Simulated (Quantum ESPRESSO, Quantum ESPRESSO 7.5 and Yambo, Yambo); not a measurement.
## Excitons of Diamond (Fd-3m, 2 atoms a cell) on ever denser meshes

Wanted: excitons and ε₂ of Diamond (Fd-3m, 2 atoms a cell), with cost.

Program: Quantum ESPRESSO 7.5 and Yambo 5.3.0. Level of theory: PBE and many-body steps on it, plane waves. Results are calculated unless marked as measured.

## (1) The structure

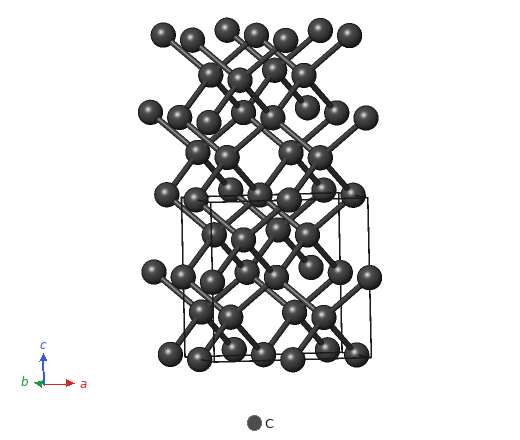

The starting structure, seen slightly off an axis (carbon dark grey). 1×2×2 cells are drawn. This picture shows the conventional cell, with its axes. Some periodic images of atoms are drawn too.

The cell and positions come from the Crystallography Open Database and are kept as given unless a step says otherwise.

## (2) Empty states on the mesh, 6×6×6 mesh, 29 bands

This step: Quantum ESPRESSO 7.5; DFT, PBE, plane waves, norm-conserving pseudopotentials.

The sums over transitions need many empty states on a uniform mesh; this step solves for them.

Input file pw.in:

```
&control
  calculation = 'nscf'
  prefix = 'x'
  outdir = 'o'
  pseudo_dir = 'pseudo'
/
&system
  ibrav = 0
  nat = 2
  ntyp = 1
  ecutwfc = 74.0
  nbnd = 29
  force_symmorphic = .true.
/
&electrons
  conv_thr = 1e-9
  electron_maxstep = 80
  diago_full_acc = .true.
  diago_thr_init = 5e-6
/
ATOMIC_SPECIES
  C 12.011 C.upf
CELL_PARAMETERS angstrom
  -0.0000000000 1.7833700000 1.7833700000
  1.7833700000 -0.0000000000 1.7833700000
  1.7833700000 1.7833700000 0.0000000000
ATOMIC_POSITIONS crystal
  C 0.0000000000 0.0000000000 0.0000000000
  C 0.2500000000 0.2500000000 0.2500000000
K_POINTS automatic
  6 6 6 0 0 0
```

Run with:

```bash
$ OMP_NUM_THREADS=1 mpirun -n 4 pw.x -nk 4 -in pw.in > pw.out
```

The program printed:

```text
Program PWSCF v.7.5 starts

     This program is part of the open-source Quantum ESPRESSO suite
     for quantum simulation of materials; please cite
         "P. Giannozzi et al., J. Phys.:Condens. Matter 21 395502 (2009);
         "P. Giannozzi et al., J. Phys.:Condens. Matter 29 465901 (2017);
         "P. Giannozzi et al., J. Chem. Phys. 152 154105 (2020);
     in publications or presentations arising from this work. More details at

     Atomic positions and unit cell read from directory:
     o/x.save/

     Message from routine setup:
[...]
k = 0.2357 0.2357-0.2357 (   823 PWs)   bands (ev):

[...]
34.3199  36.7661  36.7661  38.6444  52.6120  52.6120  57.2882  57.6784
    57.6784  63.1509  71.6978  71.6978  77.7402  81.1449  81.1449  88.2087
    88.2087  90.9546  91.2942  91.2991  91.2991

          k =-0.3536-0.3536 0.3536 (   832 PWs)   bands (ev):

     [... further k-points ...]

     highest occupied, lowest unoccupied level (ev):    13.3585   17.5657

     XML data file, pseudopotentials, collected wavefunctions

=------------------------------------------------------------------------------=
   JOB DONE.
=------------------------------------------------------------------------------=
```

It took 1.2 s on 4 MPI ranks of Arm Neoverse V1, shared host; peak memory 0.05 GiB; 4.6 s of CPU time.

This step gave:

| Item | Value |
| --- | --- |
| gap | 4.207 eV |
| k of the valence top | 0, 0, 0 |
| k of the conduction bottom | 0, 0.3333, 0.3333 |
| least direct gap | 5.626 eV |
| k points computed | 16 |
| lowest point of the top converged band, above the valence top | 77.6833 eV |

On this mesh the gap is 4.207 eV.

The density comes from a self-consistent run that is not shown.

## (3) Conversion and set-up

This step: Yambo 5.3.0; conversion and set-up on PBE, plane waves, norm-conserving pseudopotentials.

The states are converted to the many-body program's format and the q mesh is built.

Run with:

```bash
$ (cd o/x.save; p2y > p2y.log; mv SAVE ../..); yambo > setup.log
```

The program printed:

```text
 Yambo, version 5.3.0

 [02] CORE Variables Setup
 =========================

  [02.01] Unit cells
  ==================

  Cell kind             :  FCC
  Atoms in the cell     :  C
  number of C  atoms    :  2

  List of atomic masses
  Mass of C     :  12.01100

  List of atomic coordinates    : [cc]
  C1       :  0.000000  0.000000  0.000000  order 1
  C2       :  1.685040  1.685040  1.685040  order 2

  Alat factors          :  3.370081  3.370081  3.370081 [a.u.]
  Direct lattice volume :  76.55102 [a.u.]
  Direct lattice vectors:  A[ 1 ]  A[ 2 ]  A[ 3 ]
[...]
Q [ 1]         [rlu]:  0.000000  0.000000  0.000000
 Q [ 2]         [rlu]:  0.39018E-17  0.39018E-17  0.16667
 Q [ 3]         [rlu]:  0.78036E-17  0.78036E-17  0.33333
[...]
Q [ 8]         [rlu]:  0.84430E-16  0.16667     -0.33333
 Q [ 9]         [rlu]: -0.37578E-16  0.16667     -0.16667
 Q [10]         [rlu]:  0.17390E-18  0.33333      0.33333
     [... 4 further rows ...]
 Q [15]         [rlu]:  0.166667  0.333333 -0.333333
 Q [16]         [rlu]:  0.166667 -0.500000 -0.333333

  [03.01] X indexes
  =================

   [03.01.01] Sigma indexes
   ========================

 [06] Game Over & Game summary
```

## (4) Screening and self-energy, 6×6×6 mesh, 29 bands, screening to 163.3 eV

G0W0 replaces the xc potential by the self-energy, built once from these orbitals. Only a window of levels is corrected, while the sums run over the empty bands that the input names.

This step: G0W0 on PBE, plane waves, norm-conserving pseudopotentials.

Input file gw1.in:

```
HF_and_locXC
gw0
dyson
ppa
em1d
rim_cut
RandQpts= 1000000
RandGvec= 1 RL
EXXRLvcs= 74 Ry
VXCRLvcs= 296 Ry
Chimod= "HARTREE"
% BndsRnXp
 1 | 29 |
%
NGsBlkXp= 12 Ry
% LongDrXp
 1 | 1 | 1 |
%
% GbndRnge
 1 | 29 |
%
DysSolver= "n"
ExtendOut
PPAPntXp= 27.21138 eV
% QPkrange
 1 | 1 | 3 | 6 |
 10 | 10 | 3 | 6 |
%
```

Run with:

```bash
$ OMP_NUM_THREADS=1 mpirun -n 4 yambo -F gw1.in -J gw1 -C gw1 > gw1.log
```

The program printed:

```text
 Yambo, version 5.3.0

 [02] CORE Variables Setup
 =========================

  [... cell, symmetries and grids as in the set-up ...]

  [02.05] Energies & Occupations
  ==============================

  [X] === General ===
  [X] Electronic Temperature                        :  0.000000  0.000000 [eV K]
  [X] Bosonic    Temperature                        :  0.000000  0.000000 [eV K]
  [X] Finite Temperature mode                       : no
  [X] El. density                                   :  0.70524E+24 [cm-3]
[...]
QP @ state[ 1 ] b range                          :   3   6
   QP @ state[ 2 ] K range                          :  10  10
   QP @ state[ 2 ] b range                          :   3   6
   GF energies kind                                 : Perdew, Burke & Ernzerhof(X)+Perdew, Burke & Ernzerhof(C)
   GF WF`s kind                                     : Perdew, Burke & Ernzerhof(X)+Perdew, Burke & Ernzerhof(C)
   Xs energies kind                                 : Perdew, Burke & Ernzerhof(X)+Perdew, Burke & Ernzerhof(C)
   Xs WF`s kind                                     : Perdew, Burke & Ernzerhof(X)+Perdew, Burke & Ernzerhof(C)

 [11] Game Over & Game summary
```

This step gave:

```
G0W0 gap on the points computed              : 5.457 eV
starting gap on the mesh                     : 4.207 eV
k of the valence top                         : 0, 0, 0
k of the conduction bottom                   : 0, 0.3333, 0.3333
least direct G0W0 gap on the computed points : 7.369 eV
```

The gap on the mesh goes from 4.21 eV to 5.46 eV, a correction of +1.25 eV.

The gap opens by 1.250 eV; the next steps shift the empty bands rigidly by 1.743 eV, the correction at the start's least direct gap.

## (5) Empty states on the mesh, 6×6×6 mesh, 12 bands

This step: Quantum ESPRESSO 7.5; DFT, PBE, plane waves, norm-conserving pseudopotentials.

pw.in, as its differences from that of step 2:

```diff
@@ -11,3 +11,3 @@
   ecutwfc = 74.0
-  nbnd = 29
+  nbnd = 12
   force_symmorphic = .true.
```

Run with:

```bash
$ OMP_NUM_THREADS=1 mpirun -n 4 pw.x -nk 4 -in pw.in > pw.out
```

The program printed:

```text
[banner, memory and clock lines left out]
Program PWSCF v.7.5 starts

     Atomic positions and unit cell read from directory:
     o/x.save/

     Message from routine setup:
     using ibrav=0 with symmetry is DISCOURAGED, use correct ibrav instead

     G-vector sticks info

     bravais-lattice index     =            0
     lattice parameter (alat)  =       4.7660  a.u.
     unit-cell volume          =      76.5510 (a.u.)^3
     number of atoms/cell      =            2
     number of atomic types    =            1
     number of electrons       =         8.00
[...]
-8.1303  13.3585  13.3585  13.3585  18.9841  18.9841  18.9841  26.6878
    32.6551  40.2185  40.2188  40.9884

          k = 0.1179 0.1179-0.1179 (   830 PWs)   bands (ev):

    -7.3639   9.6008  12.3335  12.3335  20.3281  20.3281  20.7923  27.3271
    33.6453  36.3816  36.3816  39.2605

          k = 0.2357 0.2357-0.2357 (   823 PWs)   bands (ev):

    -5.1154   3.9798  11.0309  11.0309  21.6849  21.6849  21.9737  28.6166
    34.3199  36.7661  36.7661  38.6444

          k =-0.3536-0.3536 0.3536 (   832 PWs)   bands (ev):

     [... further k-points ...]

     highest occupied, lowest unoccupied level (ev):    13.3585   17.5657

     XML data file, pseudopotentials, collected wavefunctions
```

It took 0.87 s on 4 MPI ranks; peak memory 0.05 GiB; 3.2 s of CPU time.

Numbers from this step:

| Item | Value |
| --- | --- |
| gap | 4.207 eV |
| k of the valence top | 0, 0, 0 |
| k of the conduction bottom | 0, 0.3333, 0.3333 |
| least direct gap | 5.626 eV |
| k points computed | 16 |
| lowest point of the top converged band, above the valence top | 25.29 eV |

On this mesh the gap is 4.207 eV.

## (6) Conversion and set-up

This step: Yambo 5.3.0; conversion and set-up on PBE, plane waves, norm-conserving pseudopotentials.

Run with:

```bash
$ (cd o/x.save; p2y > p2y.log; mv SAVE ../..); yambo > setup.log
```

The program printed:

```text
 Yambo, version 5.3.0

 [02] CORE Variables Setup
 =========================

  [02.01] Unit cells
  ==================

  Cell kind             :  FCC
  Atoms in the cell     :  C
  number of C  atoms    :  2

  List of atomic masses
  Mass of C     :  12.01100

  List of atomic coordinates    : [cc]
  C1       :  0.000000  0.000000  0.000000  order 1
  C2       :  1.685040  1.685040  1.685040  order 2

  Alat factors          :  3.370081  3.370081  3.370081 [a.u.]
  Direct lattice volume :  76.55102 [a.u.]
  Direct lattice vectors:  A[ 1 ]  A[ 2 ]  A[ 3 ]
[...]
Q [ 1]         [rlu]:  0.000000  0.000000  0.000000
 Q [ 2]         [rlu]:  0.39018E-17  0.39018E-17  0.16667
 Q [ 3]         [rlu]:  0.78036E-17  0.78036E-17  0.33333
[...]
Q [ 8]         [rlu]:  0.84430E-16  0.16667     -0.33333
 Q [ 9]         [rlu]: -0.37578E-16  0.16667     -0.16667
 Q [10]         [rlu]:  0.17390E-18  0.33333      0.33333
     [... 4 further rows ...]
 Q [15]         [rlu]:  0.166667  0.333333 -0.333333
 Q [16]         [rlu]:  0.166667 -0.500000 -0.333333

  [03.01] X indexes
  =================

   [03.01.01] Sigma indexes
   ========================

 [06] Game Over & Game summary
```

(Part 1 of 4 ends here.)

[Paths, hosts, dates, memory and timing lines, banners, echoed tables and standing remarks are left out of the program output.]

[Logs are printed without paths, hosts, clocks, repeated set-up lines and the standing remarks that a program may print on its own settings, such as how far it seeks lower states.]

[Runs of the session that timed out or met a known fault of the program may be left out.]

[Hosts, paths, dates, database ids (printed as entryN), source tags and the programs' standing remarks are cut or masked in the printed files.]
